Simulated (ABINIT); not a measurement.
**Elastic calculation of Sb (part 1 of 2)**

Sb (2 atoms in the cell), computed with Kohn-Sham DFT of a periodic cell, LDA, PseudoDojo NC SR LDA v0.4.1 standard, no spin polarisation (ABINIT 10.8.3).

The structure derives from a Materials Project entry.

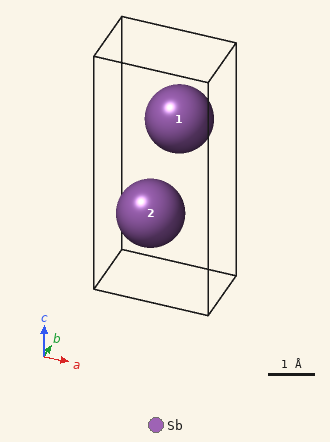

Fig. 1: The input geometry (spheres-only view of the cell of the calculation, seen slightly off an axis; atoms are numbered from 1 in the order of the input). An atom can appear more than once, as a periodic image.

Input:
```
# Datasets
ndtset 2

# Pseudopotentials
pp_dirpath "./"
pseudos "Sb.upf"

# Structure
acell 6.297436948 6.2974369464 10.108687203
rprim
     1.0000000000     0.0000000000     0.0000000000
    -0.5000000001     0.8660254037     0.0000000000
     0.0000000000     0.0000000000     1.0000000000
ntypat 1
znucl 51
natom 2
typat 1 1
chkprim 0
chksymtnons 0
tolsym 1.0e-6
xred
            2/3            1/3            3/4
            1/3            2/3            1/4

# Plane-wave basis
ecut 42.0
ecutsm 0.5

# k points
ngkpt 6 6 4
nshiftk 1
shiftk 0.0 0.0 0.5

# Exchange and correlation
ixc 7

# Bands and occupations
nband 23
occopt 3
tsmear 0.05 eV

# SCF cycle
nstep 80

# Output
prteig 0
prtebands 0
prtwf 0
prtden 0
prtpot 0

# Dataset 1: ground state
kptopt1 1
tolvrs1 1.0e-15
prtwf1 1
tolwfr1 1.0e-14
nbdbuf1 4
nline1 6

# Dataset 2: response at q = 0 to atomic displacements, strain
rfphon2 1
rfstrs2 3
rfatpol2 1 2
rfdir2 1 1 1
getwfk2 1
kptopt2 2
nqpt2 1
qpt2 0.0 0.0 0.0
tolvrs2 1.0e-8
```

File mrgddb.in:
```
merged_DDB
Sb
2
runo_DS1_DDB
runo_DS2_DDB
```

File anaddb.abi:
```
ddb_filepath "merged_DDB"
output_file "anaddb.abo"
outdata_prefix "ana"
asr 1
chneut 0
dipdip 0
dieflag 0
enunit 0
elaflag 5
instrflag 1
eivec 1
nph1l 1
qph1l 0.0 0.0 0.0 1.0
```

Hardware: 4 threads of Intel Xeon (Granite Rapids), 32 GiB of memory available, shared host.

Run as:
```bash
mpirun --bind-to none -np 4 abinit run.abi > log 2>&1
mrgddb < mrgddb.in > mrgddb.log 2>&1
anaddb anaddb.abi > anaddb.log 2>&1
```

The program's output:
```
.Version 10.8.3 of ABINIT
 DATASET    1 : space group P6_3/m m c (#194); Bravais hP (primitive hexag.)
================================================================================
 Values of the parameters that define the memory need for DATASET  1.
     intxc =       0    ionmov =       0      iscf =       7    lmnmax =       6
     lnmax =       6     mgfft =      60  mpssoang =       3    mqgrid =    3001
     natom =       2  nloc_mem =       1    nspden =       1   nspinor =       1
    nsppol =       1      nsym =      24    n1xccc =    2501    ntypat =       1
    occopt =       3   xclevel =       1
       mpw =        4529          nfft =       96000          nkpt =          14
================================================================================
================================================================================

 DATASET    2 : space group P6_3/m m c (#194); Bravais hP (primitive hexag.)
================================================================================
 Values of the parameters that define the memory need for DATASET  2 (RF).
     intxc =       0      iscf =       7    lmnmax =       6     lnmax =       6
     mgfft =      60  mpssoang =       3    mqgrid =    3001     natom =       2
  nloc_mem =       1    nspden =       1   nspinor =       1    nsppol =       1
      nsym =      24    n1xccc =    2501    ntypat =       1    occopt =       3
   xclevel =       1
      nfft =       96000          nkpt =          72
================================================================================
================================================================================

--------------------------------------------------------------------------------
------------- Echo of variables that govern the present computation ------------
--------------------------------------------------------------------------------
 -outvars: echo values of preprocessed input variables --------
            acell      6.2974369480E+00  6.2974369464E+00  1.0108687203E+01 Bohr
              amu      1.21753000E+02
          chkprim           0
      chksymtnons           0
             ecut      4.20000000E+01 Hartree
           ecutsm      5.00000000E-01 Hartree
           getwfk1          0
           getwfk2          1
              ixc           7
           jdtset        1    2
                       outvar_i_n : Printing only first  50 k-points.
           kptopt1          1
           kptopt2          2
         kptrlatt        6    0    0      0    6    0      0    0    4
          kptrlen      3.77846217E+01
            natom           2
            nband1         23
            nband2         23
           nbdbuf1          4
           nbdbuf2          2
           ndtset           2
            ngfft          40      40      60
             nkpt1         14
             nkpt2         72
            nline1          6
            nline2          4
             nqpt1          0
             nqpt2          1
            nstep          80
             nsym          24
           ntypat           1
                       prtocc : prtvol=0, do not print more k-points.
           occopt           3
        optdriver1          0
        optdriver2          1
           prtden           0
        prtebands           0
           prteig           0
            prtwf1          1
            prtwf2          0
           rfphon1          0
           rfphon2          1
           rfstrs1          0
           rfstrs2          3
            rprim      1.0000000000E+00  0.0000000000E+00  0.0000000000E+00
                      -5.0000000010E-01  8.6602540370E-01  0.0000000000E+00
                       0.0000000000E+00  0.0000000000E+00  1.0000000000E+00
           shiftk      0.00000000E+00  0.00000000E+00  5.00000000E-01
          spgroup         194
           tolsym      1.00000000E-06
           tolvrs1     1.00000000E-15
           tolvrs2     1.00000000E-08
           tolwfr1     1.00000000E-14
           tolwfr2     0.00000000E+00
           tsmear      1.83746611E-03 Hartree
            typat      1  1
                       outvars : Printing only first  50 k-points.
           xangst      1.6662300589E+00  9.6199837268E-01  4.0119651723E+00
                       6.0063572899E-11  1.9239967454E+00  1.3373217241E+00
            xcart      3.1487184741E+00  1.8179134579E+00  7.5815154022E+00
                       1.1350370292E-10  3.6358269159E+00  2.5271718007E+00
             xred      6.6666666667E-01  3.3333333333E-01  7.5000000000E-01
                       3.3333333333E-01  6.6666666667E-01  2.5000000000E-01
            znucl       51.00000

================================================================================

 chkinp: Checking input parameters for consistency, jdtset=   1.

 chkinp: Checking input parameters for consistency, jdtset=   2.

================================================================================
== DATASET  1 ==================================================================

--- !DatasetInfo
iteration_state: {dtset: 1, }
dimensions: {natom: 2, nkpt: 14, mband: 23, nsppol: 1, nspinor: 1, nspden: 1, mpw: 4529, }
cutoff_energies: {ecut:  42.0, pawecutdg:  -1.0, }
electrons: {nelect:   3.00000000E+01, charge:   0.00000000E+00, occopt:   3.00000000E+00, tsmear:   1.83746611E-03, }
meta: {optdriver: 0, ionmov: 0, optcell: 0, iscf: 7, paral_kgb: 0, }
...

 Exchange-correlation functional for the present dataset will be:
  LDA: Perdew-Wang 92 LSD fit to Ceperley-Alder data - ixc=7
  J.P.Perdew and Y.Wang, PRB 45, 13244 (1992)

 Real(R)+Recip(G) space primitive vectors, cartesian coordinates (Bohr,Bohr^-1):
 R(1)=  6.2974369  0.0000000  0.0000000  G(1)=  0.1587948  0.0916802  0.0000000
 R(2)= -3.1487185  5.4537404  0.0000000  G(2)=  0.0000000  0.1833604  0.0000000
 R(3)=  0.0000000  0.0000000 10.1086872  G(3)=  0.0000000  0.0000000  0.0989248
 Unit cell volume ucvol=  3.4717868E+02 bohr^3
 Angles (23,13,12)=  9.00000000E+01  9.00000000E+01  1.20000000E+02 degrees

 getcut: wavevector=  0.0000  0.0000  0.0000  ngfft=  40  40  60
         ecut(hartree)=     42.000   => boxcut(ratio)=   2.03454

--- Pseudopotential description ------------------------------------------------
- pspini: atom type   1  psp file is ./Sb.upf
  51.00000  15.00000  180309                  znucl, zion, pspdat
12 -1012 2 -1 1416                            pspcod,pspxc,lmax,lloc,mmax
     nproj     2     2     2

   1.59362526E+03                                ecore*ucvol(ha*bohr**3)
--------------------------------------------------------------------------------

================================================================================

--- !BeginCycle
iteration_state: {dtset: 1, }
solver: {iscf: 7, nstep: 80, nline: 6, wfoptalg: 0, }
tolerances: {tolwfr: 1.00E-14, tolvrs: 1.00E-15, }
...

     iter   Etot(hartree)      deltaE(h)  residm     vres2
 ETOT  1  -181.43895748163    -1.814E+02 2.924E-02 5.692E+00
 ETOT  2  -181.46364496696    -2.469E-02 1.196E-06 3.088E-01
 ETOT  3  -181.46371153586    -6.657E-05 1.435E-06 5.160E-03
 ETOT  4  -181.46371219273    -6.569E-07 7.943E-09 1.286E-04
 ETOT  5  -181.46371219990    -7.169E-09 4.567E-10 1.451E-06
 ETOT  6  -181.46371220001    -1.098E-10 4.347E-12 1.795E-08
 ETOT  7  -181.46371220002    -4.519E-12 6.443E-14 9.363E-12
 ETOT  8  -181.46371220001     1.592E-12 9.909E-15 1.710E-13
 ETOT  9  -181.46371220002    -5.684E-13 9.897E-15 9.331E-15
 ETOT 10  -181.46371220002     1.990E-13 9.884E-15 2.961E-16

 At SCF step   10  max residual=  9.88E-15 < tolwfr=  1.00E-14 AND vres2   =  2.96E-16 < tolvrs=  1.00E-15 =>converged.

 Cartesian components of stress tensor (hartree/bohr^3)
  sigma(1 1)=  9.72948923E-05  sigma(3 2)=  0.00000000E+00
  sigma(2 2)=  9.72949017E-05  sigma(3 1)=  0.00000000E+00
  sigma(3 3)= -1.30984604E-04  sigma(2 1)= -4.15782825E-13

--- !ResultsGS
iteration_state: {dtset: 1, }
comment   : Summary of ground state results
lattice_vectors:
- [  6.2974369,   0.0000000,   0.0000000, ]
- [ -3.1487185,   5.4537404,   0.0000000, ]
- [  0.0000000,   0.0000000,  10.1086872, ]
lattice_lengths: [   6.29744,    6.29744,   10.10869, ]
lattice_angles: [ 90.000,  90.000, 120.000, ] # degrees, (23, 13, 12)
lattice_volume:   3.4717868E+02
convergence: {deltae:  1.990E-13, res2:  2.961E-16, residm:  9.884E-15, diffor: null, }
etotal    :  -1.81463712E+02
entropy   :   0.00000000E+00
fermie    :   3.11133728E-01
cartesian_stress_tensor: # hartree/bohr^3
- [  9.72948923E-05,  -4.15782825E-13,   0.00000000E+00, ]
- [ -4.15782825E-13,   9.72949017E-05,   0.00000000E+00, ]
- [  0.00000000E+00,   0.00000000E+00,  -1.30984604E-04, ]
pressure_GPa:  -6.2378E-01
xred      :
- [  6.6667E-01,   3.3333E-01,   7.5000E-01, Sb]
- [  3.3333E-01,   6.6667E-01,   2.5000E-01, Sb]
cartesian_forces: # hartree/bohr
- [ -3.42062365E-28,   5.92469396E-28,   4.16202230E-31, ]
- [  3.42062365E-28,  -5.92469396E-28,  -4.16202230E-31, ]
force_length_stats: {min:   6.84124858E-28, max:   6.84124858E-28, mean:   6.84124858E-28, }
...

 Integrated electronic density in atomic spheres:
 ------------------------------------------------
 Atom  Sphere_radius  Integrated_density
    1        2.00000         11.20066391
    2        2.00000         11.20066391
================================================================================

 ----iterations are completed or convergence reached----

 Mean square residual over all n,k,spin=   31.524E-16; max=  98.839E-16
 reduced coordinates (array xred) for    2 atoms
       0.666666666667      0.333333333333      0.750000000000
       0.333333333333      0.666666666667      0.250000000000
 rms dE/dt=  3.0464E-27; max dE/dt=  4.3082E-27; dE/dt below (all hartree)
    1       0.000000000000     -0.000000000000     -0.000000000000
    2      -0.000000000000      0.000000000000      0.000000000000

 cartesian coordinates (angstrom) at end:
    1      1.66623005888971     0.96199837267627     4.01196517225903
    2      0.00000000006006     1.92399674535254     1.33732172408634

 cartesian forces (hartree/bohr) at end:
    1     -0.00000000000000     0.00000000000000     0.00000000000000
    2      0.00000000000000    -0.00000000000000    -0.00000000000000
 frms,max,avg= 3.9497967E-28 5.9246940E-28   0.000E+00  0.000E+00  0.000E+00 h/b

 cartesian forces (eV/Angstrom) at end:
    1     -0.00000000000000     0.00000000000000     0.00000000000000
    2      0.00000000000000    -0.00000000000000    -0.00000000000000
 frms,max,avg= 2.0310671E-26 3.0466001E-26   0.000E+00  0.000E+00  0.000E+00 e/A
 length scales=  6.297436948000  6.297436946400 10.108687203000 bohr
              =  3.332460117719  3.332460116873  5.349286896345 angstroms
 Fermi (or HOMO) energy (hartree) =   0.31113   Average Vxc (hartree)=  -0.41837
 Eigenvalues (hartree) for nkpt=  14  k points:
 kpt#   1, nband= 23, wtk=  0.01389, kpt=  0.0000  0.0000  0.1250 (reduced coord)
  -0.76251   -0.76227   -0.76212   -0.76212   -0.76180   -0.76180   -0.76139   -0.76139
  -0.75935   -0.75935   -0.17612   -0.04302    0.11073    0.44240    0.44240    0.49679
   0.50256    0.50256    0.60467    0.65793    0.69132    0.69132    0.71625
      occupation numbers for kpt#   1
   2.00000    2.00000    2.00000    2.00000    2.00000    2.00000    2.00000    2.00000
   2.00000    2.00000    2.00000    2.00000    2.00000    0.00000    0.00000    0.00000
   0.00000    0.00000    0.00000    0.00000    0.00000    0.00000    0.00000
 prteigrs : prtvol=0 or 1, do not print more k-points.

--- !EnergyTerms
iteration_state     : {dtset: 1, }
comment             : Components of total free energy in Hartree
kinetic             :  1.06207455475187E+02
hartree             :  3.83583297474934E+01
xc                  : -4.48193127265044E+01
Ewald energy        : -1.16486679110534E+02
psp_core            :  4.59021640223754E+00
local_psp           : -1.30572688697512E+02
non_local_psp       : -3.87408165255899E+01
internal            : -1.81463495435222E+02
'-kT*entropy'       : -2.16764793141904E-04
total_energy        : -1.81463712200015E+02
total_energy_eV     : -4.93787916230415E+03
band_energy         : -1.41301859721145E+01
...

 Cartesian components of stress tensor (hartree/bohr^3)
  sigma(1 1)=  9.72948923E-05  sigma(3 2)=  0.00000000E+00
  sigma(2 2)=  9.72949017E-05  sigma(3 1)=  0.00000000E+00
  sigma(3 3)= -1.30984604E-04  sigma(2 1)= -4.15782825E-13

-Cartesian components of stress tensor (GPa)         [Pressure= -6.2378E-01 GPa]
- sigma(1 1)=  2.86251456E+00  sigma(3 2)=  0.00000000E+00
- sigma(2 2)=  2.86251483E+00  sigma(3 1)=  0.00000000E+00
- sigma(3 3)= -3.85370009E+00  sigma(2 1)= -1.22327530E-08

================================================================================
== DATASET  2 ==================================================================

--- !DatasetInfo
iteration_state: {dtset: 2, }
dimensions: {natom: 2, nkpt: 72, mband: 23, nsppol: 1, nspinor: 1, nspden: 1, mpw: 4529, }
cutoff_energies: {ecut:  42.0, pawecutdg:  -1.0, }
electrons: {nelect:   3.00000000E+01, charge:   0.00000000E+00, occopt:   3.00000000E+00, tsmear:   1.83746611E-03, }
meta: {optdriver: 1, rfphon: 1, rfstrs: 3, }
...

 mkfilename : getwfk/=0, take file _WFK from output of DATASET   1.

 Exchange-correlation functional for the present dataset will be:
  LDA: Perdew-Wang 92 LSD fit to Ceperley-Alder data - ixc=7
  J.P.Perdew and Y.Wang, PRB 45, 13244 (1992)

 Real(R)+Recip(G) space primitive vectors, cartesian coordinates (Bohr,Bohr^-1):
 R(1)=  6.2974369  0.0000000  0.0000000  G(1)=  0.1587948  0.0916802  0.0000000
 R(2)= -3.1487185  5.4537404  0.0000000  G(2)=  0.0000000  0.1833604  0.0000000
 R(3)=  0.0000000  0.0000000 10.1086872  G(3)=  0.0000000  0.0000000  0.0989248
 Unit cell volume ucvol=  3.4717868E+02 bohr^3
 Angles (23,13,12)=  9.00000000E+01  9.00000000E+01  1.20000000E+02 degrees
 setup1 : take into account q-point for computing boxcut.

 getcut: wavevector=  0.0000  0.0000  0.0000  ngfft=  40  40  60
         ecut(hartree)=     42.000   => boxcut(ratio)=   2.03454
--------------------------------------------------------------------------------

 symkchk : k-point set has full space-group symmetry.

 ==>  initialize data related to q vector <==

 The list of irreducible perturbations for this q vector is:
    1)    idir= 1    ipert=   1
    2)    idir= 3    ipert=   1
    3)    idir= 1    ipert=   5
    4)    idir= 2    ipert=   5
    5)    idir= 3    ipert=   5
    6)    idir= 1    ipert=   6
    7)    idir= 2    ipert=   6
    8)    idir= 3    ipert=   6

================================================================================

 The perturbation idir=   2  ipert=   1 is
 symmetric of a previously calculated perturbation.
 So, its SCF calculation is not needed.

 The perturbation idir=   1  ipert=   2 is
 symmetric of a previously calculated perturbation.
 So, its SCF calculation is not needed.

 The perturbation idir=   2  ipert=   2 is
 symmetric of a previously calculated perturbation.
 So, its SCF calculation is not needed.

 The perturbation idir=   3  ipert=   2 is
 symmetric of a previously calculated perturbation.
 So, its SCF calculation is not needed.
```
